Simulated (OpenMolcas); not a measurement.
Multiconfigurational calculation for V⁴⁺

V⁴⁺, among 4 point charges of −2 e at 1.92 Å, square (D4h), whose field is part of the energies. Computed at this level: state-averaged CASSCF, active space 1 electron in the shell 3d, basis ANO-RCC-VDZP, DKH2 scalar Hamiltonian, spin-orbit coupling by RASSI with atomic mean-field integrals (OpenMolcas).

## Input
```
&GATEWAY
Coord
1

V 0.0 0.0 0.0
Basis=ANO-RCC-VDZP
Group=XYZ
NoMove
AngMom=0.0 0.0 0.0
AMFI
XField
2 Angstrom 0
1.920000 0.000000 0.000000 -2.000000
0.000000 1.920000 0.000000 -2.000000
&SEWARD
&RASSCF
FileOrb=start.orb
Symmetry=1
Spin=2
nActEl=1 0 0
Inactive=3 6
Ras2=5 0
CIRoot=5 5 1
SDav=5
CIMx=300
Iter=120 100
PrWF=0.3
OrbListing=Nothing
MaxOrb=0
>>> COPY $Project.JobIph JOB001
&RASSI
NrOfJobIphs=1 5
1 2 3 4 5
IphNames
JOB001
EJob
SpinOrbit
DIPRint=1.0
SOCoupling=1000.0
Subsets=2
Property=9
'ANGMOM' 1 'ANGMOM' 2 'ANGMOM' 3 'MLTPL  1' 1 'MLTPL  1' 2 'MLTPL  1' 3
'AMFI' 1 'AMFI' 2 'AMFI' 3
SOProperty=3
'ANGMOM' 1 'ANGMOM' 2 'ANGMOM' 3
```

The file start.orb holds starting orbitals from an earlier step. A driver script formed the levels outside the program, from RASSI's spin-orbit matrix and the active-space energies, averaged over the components of each term or state.

Hardware: 1 CPU thread, shared host.

## The program's output (extracts)
```
--- SEWARD ---
Basis set label: V.ANO-RCC...5S4P2D1F.

      Electronic valence basis set:
      ------------------
      Associated Effective Charge  23.000000 au
      Associated Actual Charge     23.000000 au
      Nuclear Model: Point charge

      Shell  nPrim  nBasis  Cartesian Spherical Contaminant
         s      21       5        X
         p      15       4        X
         d      10       2                 X
         f       6       1                 X
                  Relativistic Douglas-Kroll-Hess integrals:
                    - DKH order of Hamiltonian: 2
                    - DKH order of Properties : 0
                  Atomic mean-field integrals
--- RASSCF ---
Wave function specifications:
      -----------------------------

      Number of closed shell electrons          18
      Number of electrons in active shells       1
      Max number of holes in RAS1 space          0
      Max nr of electrons in RAS3 space          0
      Number of inactive orbitals                9
      Number of active orbitals                  5
      Number of secondary orbitals              20
      Spin quantum number                      0.5
      State symmetry                             1
Orbital specifications:
      -----------------------

      Symmetry species                           1   2
                                                ag  au
      Frozen orbitals                            0   0
      Inactive orbitals                          3   6
      Active orbitals                            5   0
      RAS1 orbitals                              0   0
      RAS2 orbitals                              5   0
      RAS3 orbitals                              0   0
      Secondary orbitals                         7  13
      Deleted orbitals                           0   0
      Number of basis functions                 15  19
      Number of CSFs                             5
      Number of root(s) required                 5
      Iter CI   SX   CI       RASSCF       Energy    max ROT     max BLB   max BLB  Level Ln srch  Step   QN
          iter iter root      energy       change     param      element    value   shift minimum  type update
 Nr of preliminary CI iterations:   1
        1   1    8    0  -953.23498131    0.00E+00  -3.24E-01*   5  11 2 -5.55E-01*  0.19   0.00    SX    NO
        2   1    7    0  -953.51022228   -2.75E-01*  1.52E-02    6  12 2  7.06E-02*  0.32   0.00    SX    NO
        3   1    6    0  -953.51209571   -1.87E-03* -4.05E-03    6  12 2  6.32E-03*  0.31   0.00    SX    NO
        4   1    6    0  -953.51213142   -3.57E-05*  3.96E-04    6  12 2  1.97E-03*  0.31   0.00    SX    NO
        5   1    5    0  -953.51213252   -1.10E-06*  1.04E-04    6  12 2  3.11E-04*  0.31   1.19    QN   YES
        6   1    5    0  -953.51213256   -4.75E-08*  7.70E-05    6   9 2 -1.85E-05   0.31   0.96    QN   YES
        7   1    4    0  -953.51213257   -6.84E-10  -2.82E-05    6   9 2 -4.44E-06   0.31   0.72    QN   YES
      Convergence after  7 iterations
        8   1    4    0  -953.51213257   -1.70E-10  -2.82E-05    4  10 2 -1.21E-06   0.31   0.72    QN   YES
      Natural orbitals and occupation numbers for root  1
      sym 1:   1.000000   0.000000  -0.000000   0.000000   0.000000
      Natural orbitals and occupation numbers for root  2
      sym 1:  -0.000000  -0.000000   1.000000  -0.000000   0.000000
      Natural orbitals and occupation numbers for root  3
      sym 1:  -0.000000   1.000000   0.000000   0.000000   0.000000
::    RASSCF root number  1 Total energy:   -953.54104524
::    RASSCF root number  2 Total energy:   -953.53073549
::    RASSCF root number  3 Total energy:   -953.53073549
::    RASSCF root number  4 Total energy:   -953.48959174
::    RASSCF root number  5 Total energy:   -953.46855487
--- RASSI ---
SPIN-FREE ENERGIES:
  (Shifted by EMIN (a.u.) =       -953.5410452398)

 SF State       Relative EMIN(au)   Rel lowest level(eV)    D:o, cm**(-1)      L_eff

     1             0.0000000000        0.0000000000              0.0000         2.0
     2             0.0103097494        0.2805425725           2262.7284         2.0
     3             0.0103097494        0.2805425725           2262.7284         2.0
     4             0.0514535034        1.4001211549          11292.7387         2.0
     5             0.0724903681        1.9725634049          15909.7968         2.0
     Dipole printing threshold changed to   1.00000000E+00
Eigenvalues of complex Hamiltonian:
   -----------------------------------
  (Shifted by EMIN (a.u.) =       -953.5410452398)

 SO State       Relative EMIN(au)   Rel lowest level(eV)    D:o, cm**(-1)     J-value

     1            -0.0001683229        0.0000000000              0.0000         2.0
     2            -0.0001683229        0.0000000000              0.0000         2.0
     3             0.0099450170        0.2751979985           2219.6215         2.0
     4             0.0099450170        0.2751979985           2219.6215         2.0
     5             0.0108182762        0.2989605901           2411.2798         1.9
     6             0.0108182762        0.2989605901           2411.2798         1.9
     7             0.0514114467        1.4035570325          11320.4509         1.2
     8             0.0514114467        1.4035570325          11320.4509         1.2
     9             0.0725569532        1.9789555763          15961.3532         1.2
    10             0.0725569532        1.9789555763          15961.3532         1.2
Weights of the five most important spin-orbit-free states for each spin-orbit state.

 SO State  Total energy (au)           Spin-free states, spin, and weights
 -------------------------------------------------------------------------------------------------------
    1        -0.000168       1 0.5  0.9834    2 0.5  0.0083    3 0.5  0.0083    4 0.5  0.0000    5 0.5  0.0000
    2        -0.000168       1 0.5  0.9834    2 0.5  0.0083    3 0.5  0.0083    4 0.5  0.0000    5 0.5  0.0000
    3         0.009945       3 0.5  0.4917    2 0.5  0.4917    1 0.5  0.0166    4 0.5  0.0000    5 0.5  0.0000
    4         0.009945       3 0.5  0.4917    2 0.5  0.4917    1 0.5  0.0166    4 0.5  0.0000    5 0.5  0.0000
    5         0.010818       2 0.5  0.4997    3 0.5  0.4997    4 0.5  0.0004    5 0.5  0.0002    1 0.5  0.0000
    6         0.010818       2 0.5  0.4997    3 0.5  0.4997    4 0.5  0.0004    5 0.5  0.0002    1 0.5  0.0000
    7         0.051411       4 0.5  0.9969    5 0.5  0.0027    2 0.5  0.0002    3 0.5  0.0002    1 0.5  0.0000
    8         0.051411       4 0.5  0.9969    5 0.5  0.0027    3 0.5  0.0002    2 0.5  0.0002    1 0.5  0.0000
    9         0.072557       5 0.5  0.9972    4 0.5  0.0027    2 0.5  0.0001    3 0.5  0.0001    1 0.5  0.0000
   10         0.072557       5 0.5  0.9972    4 0.5  0.0027    2 0.5  0.0001    3 0.5  0.0001    1 0.5  0.0000
 -------------------------------------------------------------------------------------------------------
```

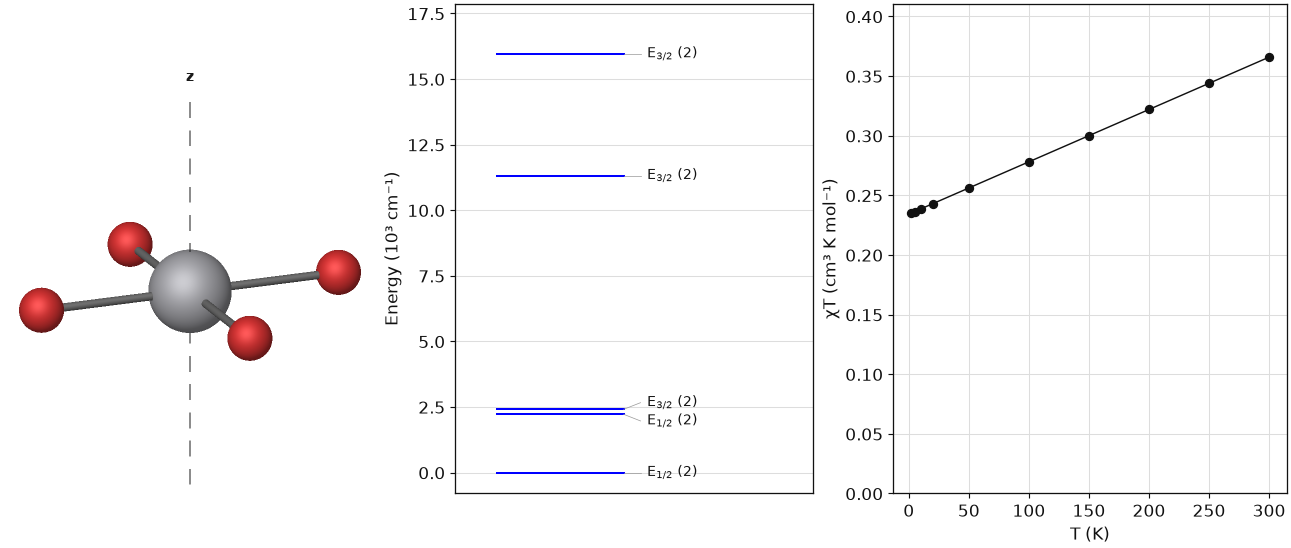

Figure 1. V⁴⁺ (3d) among 4 point charges of −2 e at 1.92 Å, arranged as: square (D4h), with its levels and susceptibility. Labels give the representation in O, Td, D4 or D3 as the site allows (double group for half-integer spin) where it could be assigned and, in brackets, the degeneracy; spin-free states, where drawn, share the zero of the spin-orbit levels. Powder susceptibility by Van Vleck's formula. The ground level is E₁/₂, a Kramers doublet, 100 % from states of spin multiplicity 2. Its principal g values are 1.34, 1.34 and 1.97. The next level lies at 2,220 cm⁻¹ (E₁/₂). χT is 0.235 cm³ K mol⁻¹ at 2 K and 0.366 at 300 K, an effective moment of 1.71 μB.

## Results in brief

```
                                 quantity               value
                                  outcome           converged
      energy of the lowest spin-free term  −953.54105 hartree
    energy of the lowest spin-orbit level  −953.54121 hartree
largest spread among components of a term            0.0 cm⁻¹
                                wall time               1.5 s
```

## Remarks

To bear in mind: point charges lack covalency, field too small at true ligand charges.
